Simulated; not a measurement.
# Ag: element swaps in one structure, part 3 of 4

Aim: put other elements on the sites of Ag (Ag → Cd; Ag → Cu), relax each crystal within the symmetry of the start, and see how size, gap and stability follow.

DFT PBEsol, scalar-relativistic, plane waves, PAW. Earlier steps stand in the parts before.

### Step 8. A loose first relaxation (Cu)

input.yaml

```yaml
crystal:
  lattice:
    - [2.6906566944, 0.0, 0.0]
    - [-1.3453283472, 2.3301770502, 0.0]
    - [0.0, 0.0, 8.7876367943]
  atoms:
    - { symbol: Cu, position: [0.0, 0.0, 0.0] }
    - { symbol: Cu, position: [0.0, 0.0, 0.5] }
    - { symbol: Cu, position: [0.3333333333, 0.6666666667, 0.25] }
    - { symbol: Cu, position: [0.6666666667, 0.3333333333, 0.75] }
basis:
  ecutwfc: 420
kpoints:
  mp_grid: { grid: [12, 12, 2] }
hamiltonian:
  xc: pbesol
scf:
  occupations: { method: gaussian, width: 0.1 }
output:
  forces: true
  stress: true
  eigenvalues: true
relax:
  adjacent_minimum: "off"
  f_tol: 0.05
  max_steps: 60
  cell: { stress_tol: 0.5 }
```

Run with:

```console
$ dft run input.yaml --threads 1 --pin off --max-ram 2560MiB --backend cpu --events-out ev --progress --plain --runs-dir out
```

Standard output:

```text
Warning: RAYON_NUM_THREADS=1 ignored (pool sized by the plan → 1); use --threads N
Engine: dft, aarch64-unknown-linux-gnu
Pseudopotentials: kind: paw
Pseudopotential: Cu, paw, valence charge 19, recommended cutoff 420 eV (normal), Cu.paw
Functional definition: PBEsol
  exchange = pbesol_x
  correlation = pbesol_c
Crystal: 4 atoms, lattice volume = 55.096 Å³
Basis set: ecut = 420 eV, 1091 PW (Γ), exchange–correlation on 36×36×120 points (8 copies of the dense FFT grid, shifted against one another)
Bands: 46, of which v1, the nominal top of the filled ones, is band 38 counted from 1 (37 counted from 0)
Symmetry: 24 space group operations
Space group: P63/mmc (ITA 194), of the structure as read, at distance tolerance 3.8e-5 Å
k-points: 38 of 288
Non-local potential: Cu, projectors of the file, l = 0: 3, l = 1: 2, l = 2: 3, l = 3: 1
PAW form: soft (Blöchl's): semilocal exchange-correlation on the pseudo side does not see the compensation charge
PAW frozen core: Cu, regenerated for the run's functional, and the local potential with it (the file was generated under x = pbe(κ = 0.804, μ = 0.2195149727645171), c = pbe(β = 0.06672455060314922))
PAW one-centre angular grid: Cu, 590 points (default); XC on 64 Gauss nodes
Initial density: superposition of atomic densities (neutral atoms: chi_scale 0, normalization atom), corrected by the library's trained network
Initial wavefunctions: pseudopotential atomic-orbital guess
Functional: x = pbesol(κ = 0.804, μ = 0.12345679012345678), c = pbesol(β = 0.046)
SCF iter   1: F=—  HF=-26354.339549 eV  |F-HF|=—  |Δ(HF+E_count)|=         —  Δρ=2.14e-2  dr2=1.39e-1  ethr=1.77e-3  ⟨swp⟩=5.3  Hψ=5573  notcnv=0  defer=37
preconditioner: auto → Kerker (q_TF=auto, 2.879 Å⁻¹)  [metal: Δε(μ)=0.057 eV  Ē_g=9.505 eV  σ=0.100 eV  W_gap=0.31  n_scr=26 (ndim 8)  ℏωp=33.2 eV  f_vac=0.000  D(μ)=3.28/eV (n_scr^D=38)]
SCF iter   2: F=—  HF=-26354.312510 eV  |F-HF|=—  |Δ(HF+E_count)|=   2.70e-2  Δρ=2.71e-3  dr2=3.05e-3  ethr=1.82e-4  ⟨swp⟩=2.0  Hψ=2927  notcnv=0  defer=107
SCF iter   3: F=—  HF=-26354.311436 eV  |F-HF|=—  |Δ(HF+E_count)|=   1.07e-3  Δρ=2.30e-3  dr2=2.25e-3  ethr=4.02e-6  ⟨swp⟩=1.4  Hψ=1794  notcnv=0  defer=107
SCF iter   4: F=—  HF=-26354.310672 eV  |F-HF|=—  |Δ(HF+E_count)|=   7.64e-4  Δρ=2.53e-4  dr2=3.10e-5  ethr=2.95e-6  ⟨swp⟩=2.4  Hψ=2303  notcnv=0  defer=107
SCF iter   5: F=—  HF=-26354.310730 eV  |F-HF|=—  |Δ(HF+E_count)|=   5.76e-5  Δρ=1.19e-4  dr2=5.26e-6  ethr=4.08e-8  ⟨swp⟩=2.0  Hψ=3089  notcnv=0  defer=107
SCF iter   6: F=—  HF=-26354.310704 eV  |F-HF|=—  |Δ(HF+E_count)|=   2.57e-5  Δρ=7.00e-5  dr2=3.16e-6  ethr=6.92e-9  ⟨swp⟩=2.0  Hψ=2460  notcnv=0  defer=107
SCF iter   7: F=—  HF=-26354.310703 eV  |F-HF|=—  |Δ(HF+E_count)|=   5.00e-7  Δρ=1.13e-5  dr2=1.92e-7  ethr=4.16e-9  ⟨swp⟩=2.0  Hψ=2070  notcnv=0  defer=107
SCF iter   8: F=-26354.310703 eV  HF=-26354.310703 eV  |F-HF|=1.37e-8  |Δ(HF+E_count)|=   3.74e-8  Δρ=4.39e-6  dr2=1.80e-8  ethr=1.32e-10  ⟨swp⟩=8.0  Hψ=6907  notcnv=0
SCF 1 converged in 8 iterations: F = -26354.310703 eV  dr2 = 1.80e-8
relax step   1: F+E_penalty+E_count = -26354.31070325 eV  Δ(F+E_penalty+E_count) = +0.000e0 eV  max|allowed force component| = 4.048e-18 eV/Å  Δτ_max = 0.0000 Å  P = -19.931 GPa  Ω = 55.096 Å³  (8 SCF iters, dr2 threshold 1.00e-7 eV, accepted)
Crystal: 4 atoms, lattice volume = 47.775 Å³
Basis set: ecut = 420 eV, 957 PW (Γ), exchange–correlation on 36×36×120 points (8 copies of the dense FFT grid, shifted against one another)
Initial density: handed on by an earlier stage of this run
Initial wavefunctions: those handed on with the density
iter 1 solved again at ethr=1.27e-3 eV; its pass at ethr=3.10e-3 eV (dr2=9.63e-1 eV) is discarded
SCF iter   1: F=—  HF=-26355.197718 eV  |F-HF|=—  |Δ(HF+E_count)|=         —  Δρ=5.65e-2  dr2=9.63e-1  ethr=1.27e-3  ⟨swp⟩=1.4  Hψ=7941  notcnv=0
preconditioner: auto → Kerker (q_TF=auto, 2.948 Å⁻¹)  [metal: Δε(μ)=0.034 eV  Ē_g=10.446 eV  σ=0.100 eV  W_gap=0.19  n_scr=24 (ndim 8)  ℏωp=35.6 eV  f_vac=0.000  D(μ)=3.33/eV (n_scr^D=38)]
SCF iter   2: F=—  HF=-26355.028510 eV  |F-HF|=—  |Δ(HF+E_count)|=   1.69e-1  Δρ=1.31e-2  dr2=7.13e-2  ethr=1.27e-3  ⟨swp⟩=2.0  Hψ=2669  notcnv=0
SCF iter   3: F=—  HF=-26355.001104 eV  |F-HF|=—  |Δ(HF+E_count)|=   2.74e-2  Δρ=8.05e-3  dr2=2.70e-2  ethr=9.38e-5  ⟨swp⟩=2.7  Hψ=2664  notcnv=0  defer=1
SCF iter   4: F=—  HF=-26354.996362 eV  |F-HF|=—  |Δ(HF+E_count)|=   4.74e-3  Δρ=1.74e-3  dr2=6.12e-4  ethr=3.55e-5  ⟨swp⟩=2.0  Hψ=2266  notcnv=0  defer=1
SCF iter   5: F=—  HF=-26354.997672 eV  |F-HF|=—  |Δ(HF+E_count)|=   1.31e-3  Δρ=3.24e-4  dr2=4.16e-5  ethr=8.05e-7  ⟨swp⟩=2.0  Hψ=3139  notcnv=0  defer=1
SCF iter   6: F=—  HF=-26354.997681 eV  |F-HF|=—  |Δ(HF+E_count)|=   9.22e-6  Δρ=7.40e-5  dr2=2.31e-6  ethr=5.48e-8  ⟨swp⟩=1.1  Hψ=1671  notcnv=0  defer=1
SCF iter   7: F=-26354.997681 eV  HF=-26354.997681 eV  |F-HF|=1.48e-7  |Δ(HF+E_count)|=   2.31e-7  Δρ=2.28e-5  dr2=1.89e-7  ethr=5.26e-10  ⟨swp⟩=6.9  Hψ=7563  notcnv=0
SCF 2 converged in 7 iterations: F = -26354.997681 eV  dr2 = 1.89e-7
relax step   2: F+E_penalty+E_count = -26354.99768074 eV  Δ(F+E_penalty+E_count) = -6.870e-1 eV  max|allowed force component| = 1.850e-17 eV/Å  Δτ_max = 0.0000 Å  P = -7.895 GPa  Ω = 47.775 Å³  energy of the carried Pulay correction = +3.885e-3 eV  (7 SCF iters, dr2 threshold 4.00e-7 eV, accepted)
Crystal: 4 atoms, lattice volume = 43.954 Å³
Basis set: ecut = 420 eV, 861 PW (Γ), exchange–correlation on 36×36×120 points (8 copies of the dense FFT grid, shifted against one another)
iter 1 solved again at ethr=3.96e-4 eV; its pass at ethr=3.10e-3 eV (dr2=3.01e-1 eV) is discarded
SCF iter   1: F=—  HF=-26355.111320 eV  |F-HF|=—  |Δ(HF+E_count)|=         —  Δρ=3.31e-2  dr2=3.02e-1  ethr=3.96e-4  ⟨swp⟩=1.2  Hψ=7361  notcnv=0
preconditioner: auto → Kerker (q_TF=auto, 2.989 Å⁻¹)  [metal: Δε(μ)=0.040 eV  Ē_g=11.289 eV  σ=0.100 eV  W_gap=0.22  n_scr=12 (ndim 8)  ℏωp=37.2 eV  f_vac=0.000  D(μ)=3.04/eV (n_scr^D=38)]
SCF iter   2: F=—  HF=-26355.055306 eV  |F-HF|=—  |Δ(HF+E_count)|=   5.60e-2  Δρ=7.87e-3  dr2=2.29e-2  ethr=3.96e-4  ⟨swp⟩=2.0  Hψ=2659  notcnv=0
SCF iter   3: F=—  HF=-26355.045722 eV  |F-HF|=—  |Δ(HF+E_count)|=   9.58e-3  Δρ=4.88e-3  dr2=8.82e-3  ethr=3.02e-5  ⟨swp⟩=2.5  Hψ=2759  notcnv=0
SCF iter   4: F=—  HF=-26355.044351 eV  |F-HF|=—  |Δ(HF+E_count)|=   1.37e-3  Δρ=1.17e-3  dr2=2.22e-4  ethr=1.16e-5  ⟨swp⟩=2.0  Hψ=2287  notcnv=0
SCF iter   5: F=—  HF=-26355.044885 eV  |F-HF|=—  |Δ(HF+E_count)|=   5.34e-4  Δρ=2.14e-4  dr2=1.53e-5  ethr=2.92e-7  ⟨swp⟩=2.0  Hψ=3156  notcnv=0
SCF iter   6: F=—  HF=-26355.044891 eV  |F-HF|=—  |Δ(HF+E_count)|=   6.02e-6  Δρ=1.38e-4  dr2=5.17e-6  ethr=2.01e-8  ⟨swp⟩=2.1  Hψ=2454  notcnv=0
SCF iter   7: F=-26355.044890 eV  HF=-26355.044890 eV  |F-HF|=2.61e-7  |Δ(HF+E_count)|=   1.15e-6  Δρ=3.24e-5  dr2=3.25e-7  ethr=5.26e-10  ⟨swp⟩=5.0  Hψ=7727  notcnv=0
SCF 3 converged in 7 iterations: F = -26355.044890 eV  dr2 = 3.25e-7
relax step   3: F+E_penalty+E_count = -26355.04488979 eV  Δ(F+E_penalty+E_count) = -4.721e-2 eV  max|allowed force component| = 1.388e-17 eV/Å  Δτ_max = 0.0000 Å  P = +5.254 GPa  Ω = 43.954 Å³  energy of the carried Pulay correction = +6.142e-3 eV  (7 SCF iters, dr2 threshold 4.00e-7 eV, accepted)
Crystal: 4 atoms, lattice volume = 45.338 Å³
Basis set: ecut = 420 eV, 909 PW (Γ), exchange–correlation on 36×36×120 points (8 copies of the dense FFT grid, shifted against one another)
iter 1 solved again at ethr=6.06e-5 eV; its pass at ethr=3.10e-3 eV (dr2=4.61e-2 eV) is discarded
SCF iter   1: F=—  HF=-26355.074790 eV  |F-HF|=—  |Δ(HF+E_count)|=         —  Δρ=1.26e-2  dr2=4.63e-2  ethr=6.06e-5  ⟨swp⟩=1.6  Hψ=7170  notcnv=0
preconditioner: auto → Kerker (q_TF=auto, 2.974 Å⁻¹)  [metal: Δε(μ)=0.032 eV  Ē_g=11.267 eV  σ=0.100 eV  W_gap=0.18  n_scr=24 (ndim 8)  ℏωp=36.6 eV  f_vac=0.000  D(μ)=3.48/eV (n_scr^D=50)]
SCF iter   2: F=—  HF=-26355.066281 eV  |F-HF|=—  |Δ(HF+E_count)|=   8.51e-3  Δρ=2.89e-3  dr2=3.29e-3  ethr=6.06e-5  ⟨swp⟩=2.0  Hψ=2566  notcnv=0
SCF iter   3: F=—  HF=-26355.064850 eV  |F-HF|=—  |Δ(HF+E_count)|=   1.43e-3  Δρ=1.88e-3  dr2=1.38e-3  ethr=4.33e-6  ⟨swp⟩=2.8  Hψ=2619  notcnv=0
SCF iter   4: F=—  HF=-26355.064644 eV  |F-HF|=—  |Δ(HF+E_count)|=   2.06e-4  Δρ=4.76e-4  dr2=3.61e-5  ethr=1.82e-6  ⟨swp⟩=2.0  Hψ=2338  notcnv=0
SCF iter   5: F=—  HF=-26355.064712 eV  |F-HF|=—  |Δ(HF+E_count)|=   6.85e-5  Δρ=9.62e-5  dr2=3.51e-6  ethr=4.75e-8  ⟨swp⟩=2.0  Hψ=3196  notcnv=0
SCF iter   6: F=—  HF=-26355.064713 eV  |F-HF|=—  |Δ(HF+E_count)|=   8.64e-8  Δρ=4.99e-5  dr2=7.18e-7  ethr=5.26e-10  ⟨swp⟩=5.1  Hψ=7087  notcnv=0
SCF iter   7: F=-26355.064712 eV  HF=-26355.064712 eV  |F-HF|=6.43e-8  |Δ(HF+E_count)|=   1.53e-7  Δρ=1.51e-5  dr2=6.37e-8  ethr=5.26e-10  ⟨swp⟩=5.0  Hψ=6685  notcnv=0
SCF 4 converged in 7 iterations: F = -26355.064712 eV  dr2 = 6.37e-8
relax step   4: F+E_penalty+E_count = -26355.06471235 eV  Δ(F+E_penalty+E_count) = -1.982e-2 eV  max|allowed force component| = 1.272e-17 eV/Å  Δτ_max = 0.0000 Å  P = -0.306 GPa  Ω = 45.338 Å³  energy of the carried Pulay correction = +5.305e-3 eV  (7 SCF iters, dr2 threshold 4.00e-7 eV, accepted)
Initial wavefunctions: pseudopotential atomic-orbital guess (no wavefunctions were taken with the density)
iter 1 solved again at ethr=2.98e-8 eV; its pass at ethr=3.10e-3 eV (dr2=2.26e-5 eV) is discarded
SCF iter   1: F=—  HF=-26355.056968 eV  |F-HF|=—  |Δ(HF+E_count)|=         —  Δρ=4.68e-4  dr2=1.94e-5  ethr=2.98e-8  ⟨swp⟩=3.0  Hψ=10495  notcnv=0
preconditioner: auto → Kerker (q_TF=auto, 2.974 Å⁻¹)  [metal: Δε(μ)=0.021 eV  Ē_g=11.167 eV  σ=0.100 eV  W_gap=0.12  n_scr=24 (ndim 8)  ℏωp=36.6 eV  f_vac=0.000  D(μ)=3.39/eV (n_scr^D=50)]
SCF iter   2: F=—  HF=-26355.056979 eV  |F-HF|=—  |Δ(HF+E_count)|=   1.10e-5  Δρ=4.96e-4  dr2=6.00e-5  ethr=2.56e-8  ⟨swp⟩=2.0  Hψ=3197  notcnv=0
SCF iter   3: F=—  HF=-26355.056968 eV  |F-HF|=—  |Δ(HF+E_count)|=   1.12e-5  Δρ=1.15e-4  dr2=2.29e-6  ethr=2.56e-8  ⟨swp⟩=2.0  Hψ=2361  notcnv=0
SCF iter   4: F=—  HF=-26355.056968 eV  |F-HF|=—  |Δ(HF+E_count)|=   5.49e-7  Δρ=1.54e-5  dr2=4.86e-8  ethr=3.01e-9  ⟨swp⟩=2.0  Hψ=3197  notcnv=0
SCF iter   5: F=—  HF=-26355.056968 eV  |F-HF|=—  |Δ(HF+E_count)|=   3.77e-7  Δρ=3.74e-6  dr2=3.69e-9  ethr=6.39e-11  ⟨swp⟩=2.0  Hψ=3196  notcnv=0
SCF iter   6: F=-26355.056968 eV  HF=-26355.056968 eV  |F-HF|=4.31e-9  |Δ(HF+E_count)|=   1.97e-8  Δρ=3.27e-6  dr2=2.81e-9  ethr=4.86e-12  ⟨swp⟩=4.3  Hψ=6211  notcnv=0
SCF 5 converged in 6 iterations: F = -26355.056968 eV  dr2 = 2.81e-9
relax step   5: F+E_penalty+E_count = -26355.05696845 eV  Δ(F+E_penalty+E_count) = +7.744e-3 eV  max|allowed force component| = 5.782e-19 eV/Å  Δτ_max = 0.0000 Å  P = -0.256 GPa  Ω = 45.338 Å³  stress off target by 2.72e-1 GPa  SCF on the basis re-selected at this cell (its energy is not comparable with the rows above)  (6 SCF iters)
basis re-selected at this cell: Δ(F+E_penalty+E_count) = +7.744e-3 eV, ΔP = +0.050 GPa vs the last step (what re-selecting the basis moved, of the pressure what is left beyond the Pulay correction that the steps carried, after the strain that the cell walked since its last selection, with what the two solves' SCF thresholds leave and, on support functions, any second-order correction that the steps lacked; it is no measure of the basis error at this ecutwfc). This SCF's stress stands 2.72e-1 GPa from its target on what of the cell is left free (relax.cell.stress_tol is 5.00e-1 GPa) and its largest allowed force component is 5.78e-19 eV/Å (relax.f_tol is 5.00e-2 eV/Å): within both
SCF converged after 6 iterations
Free energy (F): -26355.056968 eV
Harris-Foulkes:  -26355.056968 eV  (|F-HF|=4.31e-9)
Internal energy: -26355.040018 eV  (E = F + TS)
E sigma→0 (E₀):  -26355.048493 eV
Entropy (-TS):   -0.016950 eV (-4.238 meV/atom)
Fermi energy:    17.362131 eV
--- Per-component energies (eV) ---
  E_band       = -1385.440558
  E_kinetic    = 1202.384502
  E_local      = -15893.308019  (includes V_loc(G=0)·N_el)
  E_nonlocal   = 1563.895442
  E_hartree    = 6999.111829
  E_xc         = -357.575194
  E_vxc        = -463.516647  (∫ρ·V_xc dr)
  E_paw        = -6502.877771  (= ΣΔE_a)
  E_vpaw       = -1793.120190  (= ΣTr[D̂ρ^β])
  E_aug_tail   = 0.000982  (compensation charges beyond the density's cutoff)
  E_ewald      = -13367.496597
  E_core_change = 0.824809  (= ΣΔE_core)
  E_smearing   = -0.016950  (= −TS)
  E_closure    = -0.000000  (closes the sum)
  Σ components = -26355.056968   (vs F -26355.056968, Δ=0.00e0)
--- Forces (eV/Å), atoms counted from 1 ---
  atom   1  Cu     0.00000000    -0.00000000     0.00000000
  atom   2  Cu     0.00000000    -0.00000000     0.00000000
  atom   3  Cu     0.00000000     0.00000000     0.00000000
  atom   4  Cu     0.00000000     0.00000000     0.00000000
  max |Σ_I F_I| component: 2.31e-18 eV/Å
--- Stress (GPa, compression-positive) ---
       -0.271869       0.000000       0.000000
       -0.000000      -0.271869       0.000000
        0.000000       0.000000      -0.225574
  P = ⅓ Tr σ = -0.2564 GPa (-2.564 kbar)
--- Band table (eV; the first three rows and the last of 38) ---
  k-point 0: bands = ["-94.8824", "-94.8791", "-94.8602", "-94.8568", "-52.4684", "-52.4109", "-52.3956", "-52.3497", "-52.3497", "-52.3458", "-52.3458", "-52.3377", "-52.3251", "-52.3251", "-52.3211", "-52.3211", "7.7186", "9.9127", "9.9265", "12.1436", "14.0735", "14.0752", "14.3203", "14.3203", "14.3215", "14.3215", "14.3576", "14.5352", "14.5352", "14.5552", "14.5552", "15.0626", "15.0626", "15.3282", "15.3282", "15.5055", "15.5055", "15.8163", "15.8163", "16.3260", "21.5032", "30.3577", "30.3589", "38.9035", "39.6294", "39.6781"]
  k-point 1: bands = ["-94.8808", "-94.8808", "-94.8583", "-94.8583", "-52.4497", "-52.4497", "-52.3566", "-52.3566", "-52.3479", "-52.3479", "-52.3479", "-52.3479", "-52.3229", "-52.3229", "-52.3229", "-52.3229", "8.3040", "8.3040", "11.6839", "11.6839", "14.2393", "14.2393", "14.3823", "14.3823", "14.3823", "14.3823", "14.4582", "14.4582", "14.4582", "14.4582", "14.7338", "14.7338", "15.1959", "15.1959", "15.1959", "15.1959", "15.6859", "15.6859", "15.6859", "15.6859", "24.6760", "24.6760", "36.8502", "36.8502", "39.2324", "39.2324"]
  k-point 2: bands = ["-94.8815", "-94.8784", "-94.8594", "-94.8562", "-52.4657", "-52.4112", "-52.3967", "-52.3560", "-52.3516", "-52.3503", "-52.3474", "-52.3388", "-52.3304", "-52.3275", "-52.3266", "-52.3224", "7.9493", "10.1177", "10.1312", "12.2807", "13.9618", "14.0182", "14.2471", "14.2586", "14.3285", "14.3830", "14.3991", "14.5471", "14.5959", "14.6158", "14.6308", "14.9075", "14.9975", "15.1625", "15.3514", "15.4572", "15.4984", "15.5620", "15.8264", "17.2838", "21.5604", "30.5338", "30.5354", "35.9337", "37.6698", "37.7148"]
  k-point 37: bands = ["-94.8667", "-94.8667", "-94.8478", "-94.8478", "-52.4311", "-52.4311", "-52.4211", "-52.4211", "-52.4127", "-52.4127", "-52.3902", "-52.3902", "-52.3688", "-52.3688", "-52.3656", "-52.3656", "13.2047", "13.2047", "13.3003", "13.3003", "13.3644", "13.3644", "13.4970", "13.4970", "14.0933", "14.0933", "14.1278", "14.1278", "14.9321", "14.9321", "15.2533", "15.2533", "15.7064", "15.7064", "15.8065", "15.8065", "20.8606", "20.8606", "21.1785", "21.1785", "21.6614", "21.6614", "24.8231", "24.8231", "26.0714", "26.0714"]
--- Relaxed structure (4 steps of the walk, 4 accepted, 1 SCFs on fresh bases) ---
  F+E_penalty+E_count = -26355.05696845 eV   max|allowed force component| = 5.782e-19 eV/Å   (the final SCF, on the basis selected at the relaxed cell)
  cell:  # Å, volume = 45.3381 Å³
    - [2.525904854827662, 7.320461615662535e-35, 0.0]
    - [-1.262952427413831, 2.1874977718232, 0.0]
    - [0.0, 0.0, 8.205375137777596]
  atoms:
    - { symbol: Cu, position: [-4.575974620584735e-35, 2.9595319910188176e-35, 5.11381687943501e-35] }
    - { symbol: Cu, position: [-3.732990923228126e-35, 4.5522982989125793e-35, 0.5] }
    - { symbol: Cu, position: [0.3333333333333333, 0.6666666666666667, 0.25] }
    - { symbol: Cu, position: [0.6666666666666667, 0.3333333333333333, 0.7500000000000001] }
```

It took 30 s on 1 thread of Arm Neoverse V1, shared host; peak memory 0.36 GiB.

The steps of the relaxation:

```csv
step,E - E(step 1) (eV/cell),largest force component (eV/Å),pressure (GPa),volume (Å³)
1,0.0000,0.0000,-19.93,55.10
2,-0.6870,0.0000,-7.89,47.78
3,-0.7342,0.0000,5.25,43.95
4,-0.7540,0.0000,-0.31,45.34
5,-0.7463,0.0000,-0.26,45.34
```

Step 1 is the start. Step 5 repeats the geometry before it on a plane-wave basis chosen anew for that cell, so its energy need not be comparable with the rows above.

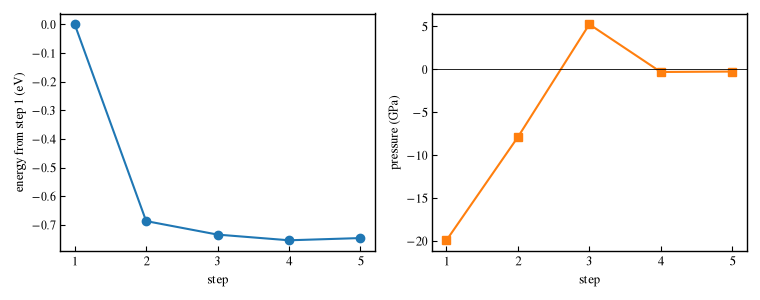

Energy and pressure along the relaxation.

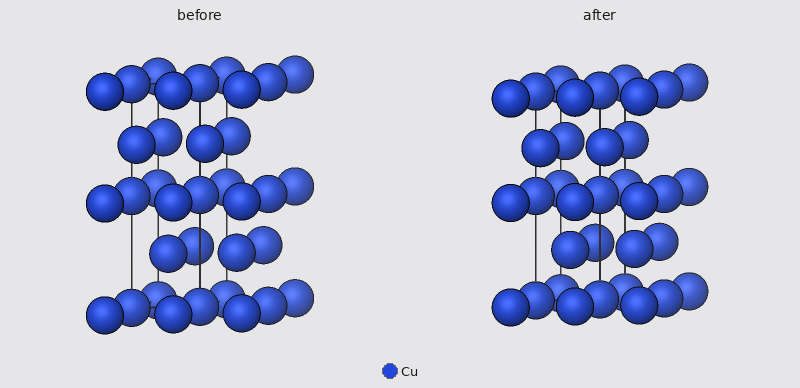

The structure before (left) and after (right) the relaxation, drawn at the same scale.

|  | before | after | change |
| --- | --- | --- | --- |
| a (Å) | 2.691 | 2.526 | -6.1 % |
| b (Å) | 2.691 | 2.526 | -6.1 % |
| c (Å) | 8.788 | 8.205 | -6.6 % |
| volume (Å³/atom) | 13.77 | 11.33 | -17.7 % |
| shortest distance (Å) | 2.691 | 2.517 | -6.5 % |
| space group (0.01 Å) | P6_3/mmc | P6_3/mmc | same |

The run keeps the 24 symmetry operations of the start, so it could not have lowered the symmetry.

### Step 9. Full relaxation (Cu)

Edit input.yaml of step 8 so:

```diff
@@ -2,5 +2,5 @@
   lattice:
-    - [2.6906566944, 0.0, 0.0]
-    - [-1.3453283472, 2.3301770502, 0.0]
-    - [0.0, 0.0, 8.7876367943]
+    - [2.5259048548, 0.0, 0.0]
+    - [-1.2629524274, 2.1874977718, 0.0]
+    - [0.0, 0.0, 8.2053751378]
   atoms:
@@ -13,3 +13,3 @@
 kpoints:
-  mp_grid: { grid: [12, 12, 2] }
+  mp_grid: { grid: [18, 18, 6] }
 hamiltonian:
@@ -24,4 +24,4 @@
   adjacent_minimum: "off"
-  f_tol: 0.05
+  f_tol: 0.01
   max_steps: 60
-  cell: { stress_tol: 0.5 }
+  cell: { stress_tol: 0.1 }
```

Run with:

```console
$ dft run input.yaml --threads 1 --pin off --max-ram 2560MiB --backend cpu --events-out ev --progress --plain --runs-dir out
```

Standard output, shortened:

```text
Warning: RAYON_NUM_THREADS=1 ignored (pool sized by the plan → 1); use --threads N
[...]
[... 3 set-up lines as earlier in the session ...]
[...]
Crystal: 4 atoms, lattice volume = 45.338 Å³
Basis set: ecut = 420 eV, 909 PW (Γ), exchange–correlation on 36×36×120 points (8 copies of the dense FFT grid, shifted against one another)
[...]
  cell:  # Å, volume = 45.2973 Å³
    - [2.519913834542834, 7.276153488748626e-34, 0.0]
    - [-1.259956917271417, 2.182309396061951, -6.3259483481031564e-34]
    - [0.0, -2.372883756394855e-33, 8.237029023035207]
  atoms:
    - { symbol: Cu, position: [1.0433276289869392e-36, 3.335989194586119e-35, 5.147557589468029e-85] }
    - { symbol: Cu, position: [1.929720685551916e-36, 3.473555759311324e-35, 0.5] }
    - { symbol: Cu, position: [0.33333333333333337, 0.6666666666666669, 0.25] }
    - { symbol: Cu, position: [0.6666666666666667, 0.33333333333333337, 0.75] }
```

Run time: 65 s. Hardware: 1 thread of Arm Neoverse V1, shared host; peak memory 0.49 GiB.

Step by step:

| step | energy from step 1 (eV/cell) | largest force component (eV/Å) | pressure (GPa) | volume (Å³) |
| --- | --- | --- | --- | --- |
| 1 | 0.0000 | 0.0000 | -0.19 | 45.34 |
| 2 | -0.0004 | 0.0000 | -0.10 | 45.31 |
| 3 | -0.0007 | 0.0000 | -0.05 | 45.30 |
| 4 | -0.0007 | 0.0000 | -0.05 | 45.30 |

Step 1 is the start. Step 4 repeats the geometry before it on a plane-wave basis chosen anew for that cell, so its energy need not be comparable with the rows above.

|  | before | after | change |
| --- | --- | --- | --- |
| a (Å) | 2.526 | 2.520 | -0.2 % |
| b (Å) | 2.526 | 2.520 | -0.2 % |
| c (Å) | 8.205 | 8.237 | +0.4 % |
| volume (Å³/atom) | 11.33 | 11.32 | -0.1 % |
| shortest distance (Å) | 2.517 | 2.520 | +0.1 % |
| space group (0.01 Å) | P6_3/mmc | P6_3/mmc | same |

The run keeps the 24 symmetry operations of the start, so it could not have lowered the symmetry.

(Continued in part 4 of 4.)
